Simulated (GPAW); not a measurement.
# C K ELNES/XANES of Mn3ZnC (Pm-3m) from DFT

Aim: the near-edge shape at the C K edge of Mn3ZnC (Pm-3m), and what the core hole does to it.

Method: X-ray absorption from dipole matrix elements to empty bands, plane-wave PAW LDA, in GPAW 26.7.0.

**1. The starting structure**

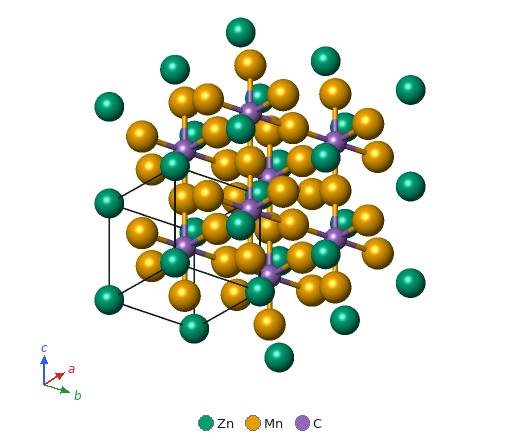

Start, viewed from a free direction; zinc teal, manganese orange, carbon purple. 2×2×2 cells are drawn. Some periodic images of atoms are drawn too.

Structure file:

```xyz
5
Lattice="3.8755 0.0000 0.0000 0.0000 3.8755 0.0000 0.0000 0.0000 3.8755" Properties=species:S:1:pos:R:3 pbc="T T T"
Zn    0.0000    0.0000    0.0000
Mn    1.9378    0.0000    1.9378
Mn    1.9378    1.9378    0.0000
Mn    0.0000    1.9378    1.9378
C     1.9378    1.9378    1.9378
```

**2. Ground state of the crystal**

A plain self-consistent run shows whether there is a gap and which moments survive; both decide the set-up of the core-hole run.

Contents of scf.py:

```python
import numpy as np
from ase import Atoms
from ase.parallel import parprint, paropen
from gpaw import GPAW, PW, FermiDirac, Mixer, MixerDif, setup_paths
from gpaw.test import gen
setup_paths.insert(0, '.')
gen('C', name='nch1s', xcname='LDA', corehole=(1, 0, 0), write_xml=True)
from gpaw.mpi import world
world.barrier()

atoms = Atoms('ZnMn3C',
    cell=[[3.875537, 0, 0],
     [0, 3.875537, 0],
     [0, 0, 3.875537]],
    scaled_positions=[[0, 0, 0],
     [0.5, 0, 0.5],
     [0.5, 0.5, 0],
     [0, 0.5, 0.5],
     [0.5, 0.5, 0.5]],
    magmoms=[0.0, 4.0, 4.0, 4.0, 0.0],
    pbc=True)
atoms.calc = calc = GPAW(legacy_gpaw=True, mode=PW(430, force_complex_dtype=True), xc='LDA', setups={4: 'nch1s'},
    kpts={'size': (7, 7, 7), 'gamma': True}, occupations=FermiDirac(0.05),
    charge=0, mixer=MixerDif(0.05, 8, 50), maxiter=150,
    convergence={'density': 0.0001, 'eigenstates': 1e-6}, txt='scf.txt')
energy = atoms.get_potential_energy() + calc.get_reference_energy()
ef = calc.get_fermi_level()
out = dict(energy=energy, fermi=ef, forces=atoms.get_forces().tolist(), magmoms=atoms.get_magnetic_moments().tolist())
parprint(f'all-electron energy {energy:.4f} eV, Fermi level {ef:.4f} eV')
ev = np.array([[calc.get_eigenvalues(k, s) for k in range(len(calc.get_ibz_k_points()))] for s in range(calc.get_number_of_spins())])
out['homo'], out['lumo'], out['counts'] = ev[ev < ef].max(), ev[ev > ef].min(), sorted(set((ev < ef).sum((0, 2)).tolist()))
out['filled'] = (ev[:, 0] < ef).sum(1).tolist()
import json
with paropen('out.json', 'w') as f:
    json.dump(out, f)
```

Launch:

```sh
> OMP_NUM_THREADS=1 mpirun -n 2 gpaw python scf.py
```

Numbers of over 12 decimals in the logs are rounded to 6 here.

The program printed:

```text
Input parameters:
  convergence: {density: 0.0001,
                eigenstates: 1e-06}
  kpts: {gamma: True,
         size: (7, 7, 7)}
  maxiter: 150
  mixer: {backend: pulay,
          beta: 0.05,
          method: difference,
          nmaxold: 8,
          weight: 50}
  mode: {ecut: 430.0,
         force_complex_dtype: True,
         name: pw}
  occupations: {fixmagmom: False,
                name: fermi-dirac,
                width: 0.05}
  setups: {4: nch1s}

Initialize ...

[... PAW data sets ...]

Reference energy: -144173.120173  # eV

Spin-polarized calculation.
Initial magnetic moment: 12.000000

[... convergence settings ...]
Symmetries present (total): 48
  [... symmetry matrices ...]

343 k-points: 7 x 7 x 7 Monkhorst-Pack grid
20 k-points in the irreducible part of the Brillouin zone
       k-points in crystal coordinates                weights
   0:     0.00000000    0.00000000    0.00000000          1/343
   1:     0.14285714    0.00000000    0.00000000          6/343
   2:     0.14285714    0.14285714    0.00000000         12/343
   3:     0.14285714    0.14285714    0.14285714          8/343
   4:     0.28571429    0.00000000    0.00000000          6/343
   5:     0.28571429    0.14285714    0.00000000         24/343
   6:     0.28571429    0.14285714    0.14285714         24/343
   7:     0.28571429    0.28571429    0.00000000         12/343
   8:     0.28571429    0.28571429    0.14285714         24/343
   9:     0.28571429    0.28571429    0.28571429          8/343
          ...
  19:     0.42857143    0.42857143    0.42857143          8/343

Wave functions: Plane wave expansion
  Cutoff energy: 430.000 eV
  Number of coefficients (min, max): 1151, 1189
  Pulay-stress correction: 0.000000 eV/Ang^3 (de/decut=0.000000)
  Using FFTW library
  Wavefunction extrapolation:
    Improved wavefunction reuse through dual PAW basis

Occupation numbers: Fermi-Dirac:
  width: 0.0500  # eV

Eigensolver
   Davidson(niter=2)

Densities:
  Coarse grid: 20*20*20 grid
  Fine grid: 40*40*40 grid
  Total Charge: 0.000000

Density mixing:
  Method: difference
  Backend: pulay
  Linear mixing parameter: 0.05
  old densities: 8
  Width of damping distribution: 1.1
  Damping of long wavelength oscillations: 50

[... Hamiltonian set-up ...]
Number of atoms: 5
Number of atomic orbitals: 52
Number of bands in calculation: 48
Number of valence electrons: 61
Bands to converge: occupied

... initialized

Initializing position-dependent things.

Density initialized from atomic densities
Creating initial wave functions:
  48 bands from LCAO basis set

Positions:
   0 Zn     0.000000    0.000000    0.000000    ( 0.0000,  0.0000,  0.0000)
   1 Mn     1.937769    0.000000    1.937769    ( 0.0000,  0.0000,  4.0000)
   2 Mn     1.937769    1.937769    0.000000    ( 0.0000,  0.0000,  4.0000)
   3 Mn     0.000000    1.937769    1.937769    ( 0.0000,  0.0000,  4.0000)
   4 C      1.937769    1.937769    1.937769    ( 0.0000,  0.0000,  0.0000)

Unit cell:
           periodic     x           y           z      points  spacing
  1. axis:    yes    3.875537    0.000000    0.000000    20     0.1938
  2. axis:    yes    0.000000    3.875537    0.000000    20     0.1938
  3. axis:    yes    0.000000    0.000000    3.875537    20     0.1938

  Lengths:   3.875537   3.875537   3.875537
  Angles:   90.000000  90.000000  90.000000

Effective grid spacing dv^(1/3) = 0.1938

iter:   1   -45.925613                   +12.0161
iter:   2   -45.651375   -0.78  -1.39    +9.9172
iter:   3   -44.361078   -1.22  -1.48    +7.2026
iter:   4   -44.212811   -1.85  -1.76    +6.9918
iter:   5   -44.202994   -2.95  -1.87    +6.7565
iter:   6   -44.246424   -2.97  -2.10    +6.5803
iter:   7   -44.214042   -3.40  -2.56    +6.5488
iter:   8   -44.211270   -3.94  -2.67    +6.4928
iter:   9   -44.212815c  -3.63  -2.76    +6.4589
iter:  10   -44.214131c  -4.59  -3.20    +6.4252
iter:  11   -44.210078c  -4.22  -3.20    +6.3738
iter:  12   -44.210129c  -5.73  -3.61    +6.3589
iter:  13   -44.211883c  -4.72  -3.42    +6.3760
iter:  14   -44.212022c  -5.16  -3.50    +6.3331
iter:  15   -44.210174c  -4.45  -3.12    +6.4141
iter:  16   -44.210324c  -5.43  -3.95    +6.4509
iter:  17   -44.209824c  -5.21  -4.06c   +6.3765
iter:  18   -44.209767c  -5.72  -3.80    +6.3688
iter:  19   -44.209557c  -5.56  -4.00c   +6.3647
iter:  20   -44.209597c  -6.88c -3.88    +6.3678
iter:  21   -44.209641c  -7.16c -4.20c   +6.3721

Converged after 21 iterations.

Dipole moment: (-0.000000, -0.000000, -0.000000) |e|*Ang

Total magnetic moment: (0.000000, 0.000000, 6.372096)
Local magnetic moments:
   0 Zn ( 0.000000,  0.000000, -0.059862)
   1 Mn ( 0.000000,  0.000000,  2.103775)
   2 Mn ( 0.000000,  0.000000,  2.103775)
   3 Mn ( 0.000000,  0.000000,  2.103775)
   4 C  ( 0.000000,  0.000000, -0.084165)

Energy contributions relative to reference atoms: (reference = -144173.120173)

Kinetic:         +2.055323
Potential:       -1.251774
External:        +0.000000
XC:             -45.450345
Entropy (-ST):   -0.041887
Local:           +0.458099
SIC:             +0.000000
--------------------------
Free energy:    -44.230585
Extrapolated:   -44.209641

Spin contamination: 0.258240 electrons
Showing only first 2 kpts
                      Up                     Down
 Kpt  Band  Eigenvalues  Occupancy  Eigenvalues  Occupancy
  0    28      7.18833    1.00000      9.16794    0.00000
  0    29      7.18833    1.00000      9.31690    0.00000
  0    30      7.27306    1.00000      9.31690    0.00000
  0    31      7.27306    1.00000      9.31690    0.00000

  1    28      7.18156    1.00000      9.16777    0.00000
  1    29      7.18156    1.00000      9.21731    0.00000
  1    30      7.27220    1.00000      9.21731    0.00000
  1    31      7.36858    1.00000      9.26280    0.00000

Fermi level: 8.19666

No gap
No difference between direct/indirect transitions

Forces in eV/Ang:
  0 Zn    0.00000    0.00000    0.00000
  1 Mn    0.00000    0.00000    0.00000
  2 Mn    0.00000    0.00000    0.00000
  3 Mn    0.00000    0.00000    0.00000
  4 C    -0.00000    0.00000    0.00000
Scalar-relativistic atomic LDA calculation for C (Carbon, Z=6)
Core hole in 1s state (1s occupation: 2.0)
300 radial gridpoints.
|------------------------------------------------|
|------------------------------------------------|
[... the atom generator's iteration count ...]

Energy contributions:
-------------------------
Kinetic:      +37.233774
XC:            -4.729621
Potential:    -69.944456
-------------------------
Total:        -37.440303

state      eigenvalue         ekin         rmax
-----------------------------------------------
1s^2.0 :    -9.951671    15.733548        0.175
2s^2.0 :    -0.501207     1.649369        1.216
2p^2.0 :    -0.198967     1.233970        1.191
-----------------------------------------------
(units: Bohr and Hartree)

Generating PAW setup
Kinetic energy of the core from tauc = 31.481335
Cutoffs:
rc(s)=1.200
rc(p)=1.200
rc(d)=1.200
rc(vbar)=1.080
rc(comp)=1.200
rc(nct)=1.200

Kinetic energy of the core states: 31.467096
Charge: 0.0
Core electrons: 2.0
Valence electrons: 4.0
Pseudo-core charge: 0.032813
Shape function alpha=6.944
Pseudo-electron charge 4.032078
state    eigenvalue         norm
--------------------------------
2s(2) :    -0.501207     1.045313
*s    :     0.498793
2p(2) :    -0.198967     0.954320
*p    :     0.801033
*d    :     0.000000
--------------------------------

Diagonalizing with gridspacing h=0.050

state   all-electron     PAW
-------------------------------
2s:      -0.501207    -0.501829
2p:      -0.198967    -0.199729
*d:                    0.045938
*f:                    0.074849
-------------------------------
all-electron energy -144217.3298 eV, Fermi level 8.1967 eV
```

It took 28 s on 2 MPI ranks of Arm Neoverse V2, shared host; peak memory 0.28 GiB; 56 s of CPU time.

The mesh shows no gap, so the system is treated as a metal and the core electron is put at the Fermi level (neutral cell).

Site moments (μB): -0.06, 2.10, 2.10, 2.10, -0.08.

**3. Spectrum without a core hole, C atom 5**

This cheap baseline ignores the attraction of the hole: it shows the absorber's empty states as they are in the ground state. The data set with a hole of occupation 0 only carries the core orbital.

The absorber has 6 Mn at 1.94 Å (octahedral, site symmetry m-3m).

Contents of xas.py:

```python
import numpy as np
from ase import Atoms
from ase.parallel import parprint, paropen
from gpaw import GPAW, PW, FermiDirac, Mixer, MixerDif, setup_paths
from gpaw.test import gen
setup_paths.insert(0, '.')
gen('C', name='nch1s', xcname='LDA', corehole=(1, 0, 0), write_xml=True)
from gpaw.mpi import world
world.barrier()

atoms = Atoms('ZnMn3C',
    cell=[[3.875537, 0, 0],
     [0, 3.875537, 0],
     [0, 0, 3.875537]],
    scaled_positions=[[0, 0, 0],
     [0.5, 0, 0.5],
     [0.5, 0.5, 0],
     [0, 0.5, 0.5],
     [0.5, 0.5, 0.5]],
    magmoms=[0.0, 4.0, 4.0, 4.0, 0.0],
    pbc=True)
atoms.calc = calc = GPAW(legacy_gpaw=True, mode=PW(430, force_complex_dtype=True), xc='LDA', setups={4: 'nch1s'},
    kpts={'size': (9, 9, 9), 'gamma': True}, occupations=FermiDirac(0.1),
    charge=0, mixer=MixerDif(0.05, 8, 50), maxiter=150,
    convergence={'density': 0.0001, 'eigenstates': 1e-6}, txt='scf.txt')
energy = atoms.get_potential_energy() + calc.get_reference_energy()
ef = calc.get_fermi_level()
out = dict(energy=energy, fermi=ef, forces=atoms.get_forces().tolist(), magmoms=atoms.get_magnetic_moments().tolist())
parprint(f'all-electron energy {energy:.4f} eV, Fermi level {ef:.4f} eV')
ev = np.array([[calc.get_eigenvalues(k, s) for k in range(len(calc.get_ibz_k_points()))] for s in range(calc.get_number_of_spins())])
out['homo'], out['lumo'], out['counts'] = ev[ev < ef].max(), ev[ev > ef].min(), sorted(set((ev < ef).sum((0, 2)).tolist()))
out['filled'] = (ev[:, 0] < ef).sum(1).tolist()

from ase.units import Ha
from gpaw.xas import dipole_matrix_elements
nb = int(calc.get_number_of_electrons() / 2) + 53
top = nb
nscf = calc.fixed_density(kpts={'size': (8, 8, 8), 'gamma': True},
    convergence={'eigenstates': 1.0}, txt='nscf.txt')
nscf.diagonalize_full_hamiltonian(nbands=nb)
cell = atoms.cell.array
ops = [cell.T @ U.T @ np.linalg.inv(cell.T) for U in nscf.wfs.kd.symmetry.op_scc]
E = np.arange(-25, 34, 0.1)
fwhm = np.interp(E, [4, 25], [0.9, 3.5])
Y, X, zero, highest = 0, 0, 1e9, 1e9
for spin in range(nscf.get_number_of_spins()):
    wfs = nscf.wfs
    A = dipole_matrix_elements(wfs.setups[4])
    eps = np.zeros((wfs.kd.nibzkpts, nb))
    d = np.zeros((3, A.shape[1], wfs.kd.nibzkpts, nb), complex)
    for kpt in wfs.kpt_u:
        if kpt.s == spin and 4 in kpt.P_ani:
            eps[kpt.k] = kpt.eps_n * Ha
            d[:, :, kpt.k] = (kpt.weight * wfs.nspins / 2) ** 0.5 * np.inner(A, kpt.P_ani[4])
    world.sum(eps)
    world.sum(d)
    T = np.einsum('amkn,bmkn->abkn', d, d.conj()).real
    T = sum(np.einsum('ai,ijkn,bj->abkn', R, T, R) for R in ops) / len(ops)
    empty = eps > ef
    zero, highest = min(zero, eps[empty].min()), min(highest, eps[:, top - 1].min())
    lines = [(eps, T, empty)] if spin == 0 else lines + [(eps, T, empty)]
for eps, T, empty in lines:
    f = np.einsum('aakn->akn', T).reshape(3, -1)
    x = eps.ravel() - zero
    w = np.interp(x, E, fwhm) / 2.35482
    g = np.exp(-0.5 * ((E[:, None] - x) / w) ** 2) / (w * (2 * np.pi) ** 0.5)
    Y = Y + (f * empty.ravel()) @ g.T
    X = X + (f * ~empty.ravel()) @ g.T
out.update(E=E.round(2).tolist(), xas=Y.tolist(), xes=X.tolist(), zero=zero, valid=highest - zero, nk=len(eps), nb=nb)
for i in range(0, len(E), 10):
    parprint(f'{E[i]:7.2f}', *(f'{v:10.3e}' for v in Y[:, i]))
import json
with paropen('out.json', 'w') as f:
    json.dump(out, f)
```

Launch:

```sh
> OMP_NUM_THREADS=1 mpirun -n 2 gpaw python xas.py
```

The program printed:

```text
Input parameters:
  convergence: {density: 0.0001,
                eigenstates: 1e-06}
  kpts: {gamma: True,
         size: (9, 9, 9)}
  maxiter: 150
  mixer: {backend: pulay,
          beta: 0.05,
          method: difference,
          nmaxold: 8,
          weight: 50}
  mode: {ecut: 430.0,
         force_complex_dtype: True,
         name: pw}
  occupations: {fixmagmom: False,
                name: fermi-dirac,
[...]
2s:      -0.501207    -0.501829
2p:      -0.198967    -0.199729
*d:                    0.045938
*f:                    0.074849
-------------------------------
all-electron energy -144217.3325 eV, Fermi level 8.1481 eV
 -25.00 1.639e-251 1.639e-251 1.639e-251
 -24.00 9.356e-242 9.356e-242 9.356e-242
 -23.00 3.402e-232 3.402e-232 3.402e-232
 -22.00 7.880e-223 7.880e-223 7.880e-223
[...]
32.00  3.353e-04  3.353e-04  3.353e-04
  33.00  3.171e-04  3.171e-04  3.171e-04
[key lines of the parts left out:]
Converged after 21 iterations.
Dipole moment: (0.000000, -0.000000, -0.000000) |e|*Ang
Free energy:    -44.294040
Fermi level: 8.14812
```

It took 2.8 min on 2 MPI ranks; peak memory 0.52 GiB; 5.6 min of CPU time.

The C K spectrum, C atom 5, no core hole (energy from the lowest empty level; intensity scaled to a mean of 1 over the first 20 eV):

```
E (eV)  intensity
  -2.0       0.00
  -0.5       0.05
   1.0       0.84
   2.5       1.43
   4.0       1.28
   5.5       1.57
   7.0       0.75
   8.5       1.03
  10.0       1.35
  11.5       0.58
  13.0       0.46
  14.5       0.66
  16.0       1.21
  17.5       1.38
  19.0       0.80
  20.5       0.52
  22.0       0.56
  23.5       0.62
  25.0       0.58
  26.5       0.50
  28.0       0.55
  29.5       0.67
  31.0       0.62
```

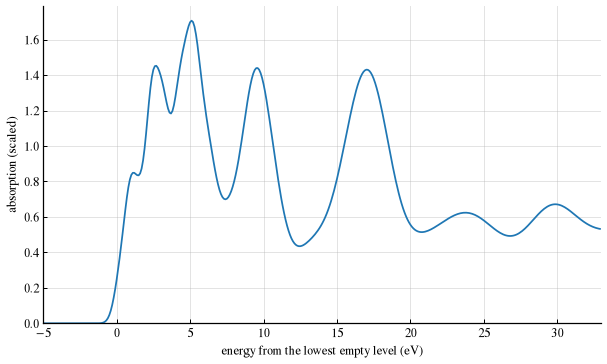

The C K edge, C atom 5, no core hole: main maxima at 2.7, 5.1 and 9.6 eV.

Main maxima below 24 eV (height): 2.7 eV (1.45), 5.1 eV (1.71), 9.6 eV (1.44), 17.0 eV (1.43) and 23.7 eV (0.62). A K edge sees empty p states; the first features are C p mixed into the empty d states of the Mn neighbours, and the broad ones above probably into the cations' higher empty bands.

The same matrix elements for filled bands give the C K emission of C atom 5 (ground-state approximation; energy from the lowest empty level, largest value 1):

```csv
E (eV),emission
-24.0,0.00
-22.5,0.00
-21.0,0.00
-19.5,0.00
-18.0,0.00
-16.5,0.00
-15.0,0.00
-13.5,0.00
-12.0,0.01
-10.5,0.00
-9.0,0.00
-7.5,0.10
-6.0,0.66
-4.5,0.97
-3.0,0.34
-1.5,0.14
0.0,0.02
1.5,0.00
3.0,0.00
```

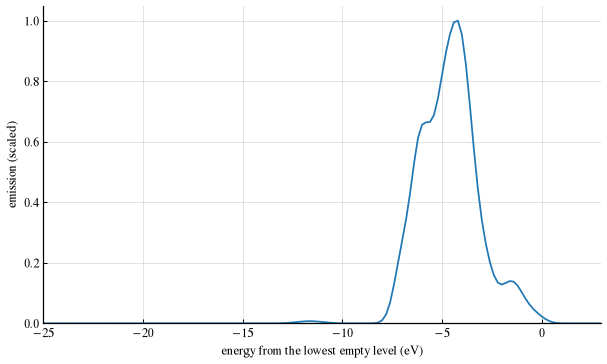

X-ray emission from the filled bands.

Emission maxima: -4.2 eV (1.00).

**4. Reference energy of the supercell**

The photon energy needs a difference of total energies, so the cell and mesh of the coming hole run are first run without a hole.

scf.py, as its differences from that of step 2:

```diff
@@ -10,15 +10,20 @@
 
-atoms = Atoms('ZnMn3C',
-    cell=[[3.875537, 0, 0],
-     [0, 3.875537, 0],
-     [0, 0, 3.875537]],
+atoms = Atoms('Zn2Mn6C2',
+    cell=[[3.875537, 0, 3.875537],
+     [0, 3.875537, 3.875537],
+     [0, -3.875537, 3.875537]],
     scaled_positions=[[0, 0, 0],
+     [0, 0.5, 0.5],
+     [0.5, 0, 0],
+     [0.5, 0.5, 0.5],
      [0.5, 0, 0.5],
      [0.5, 0.5, 0],
-     [0, 0.5, 0.5],
-     [0.5, 0.5, 0.5]],
-    magmoms=[0.0, 4.0, 4.0, 4.0, 0.0],
+     [0, 0.5, 0],
+     [0, 0, 0.5],
+     [0.5, 0.25, 0.75],
+     [0.5, 0.75, 0.25]],
+    magmoms=[0.0, 0.0, 4.0, 4.0, 4.0, 4.0, 4.0, 4.0, 0.0, 0.0],
     pbc=True)
-atoms.calc = calc = GPAW(legacy_gpaw=True, mode=PW(430, force_complex_dtype=True), xc='LDA', setups={4: 'nch1s'},
-    kpts={'size': (7, 7, 7), 'gamma': True}, occupations=FermiDirac(0.05),
+atoms.calc = calc = GPAW(legacy_gpaw=True, mode=PW(430, force_complex_dtype=True), xc='LDA', setups={8: 'nch1s'},
+    kpts={'size': (6, 6, 6), 'gamma': True}, occupations=FermiDirac(0.1),
     charge=0, mixer=MixerDif(0.05, 8, 50), maxiter=150,
```

Launch:

```sh
> OMP_NUM_THREADS=1 mpirun -n 2 gpaw python scf.py
```

The program printed:

```text
Input parameters:
  convergence: {density: 0.0001,
                eigenstates: 1e-06}
  kpts: {gamma: True,
         size: (6, 6, 6)}
  maxiter: 150
  mixer: {backend: pulay,
          beta: 0.05,
          method: difference,
          nmaxold: 8,
          weight: 50}
  mode: {ecut: 430.0,
         force_complex_dtype: True,
         name: pw}
  occupations: {fixmagmom: False,
                name: fermi-dirac,
[...]
2s(2) :    -0.501207     1.045313
*s    :     0.498793
2p(2) :    -0.198967     0.954320
*p    :     0.801033
*d    :     0.000000
--------------------------------

Diagonalizing with gridspacing h=0.050

state   all-electron     PAW
-------------------------------
2s:      -0.501207    -0.501829
2p:      -0.198967    -0.199729
*d:                    0.045938
*f:                    0.074849
-------------------------------
all-electron energy -288434.6611 eV, Fermi level 8.1383 eV
[key lines of the parts left out:]
Converged after 30 iterations.
Dipole moment: (-0.000000, 0.000000, 0.000000) |e|*Ang
Free energy:    -88.586836
Fermi level: 8.13834
```

Elapsed: 3.6 min, on 2 MPI ranks; peak memory 0.48 GiB; 7.1 min of CPU time.

Reference energy: -288434.661 eV with the cores included.

(Continued in part 2 of 2.)

[Banner, clock and machine lines of the logs are left out without a mark of their own.]

[Logs are printed without paths, hosts, clocks, repeated set-up lines and the standing remarks that a program may print on its own settings, such as how far it seeks lower states.]

[Hosts, paths, dates, database ids (printed as entryN), source tags and the programs' standing remarks are cut or masked in the printed files.]

[Lists of maxima count a maximum above −3 eV only where it reaches 4 % of the highest in the window and stands out from its surroundings by 2 % of it (1.5 % where it reaches 55 %); shoulders and weaker maxima are passed over, and of the rest the first, up to two pre-edge ones and the few strongest are named.]
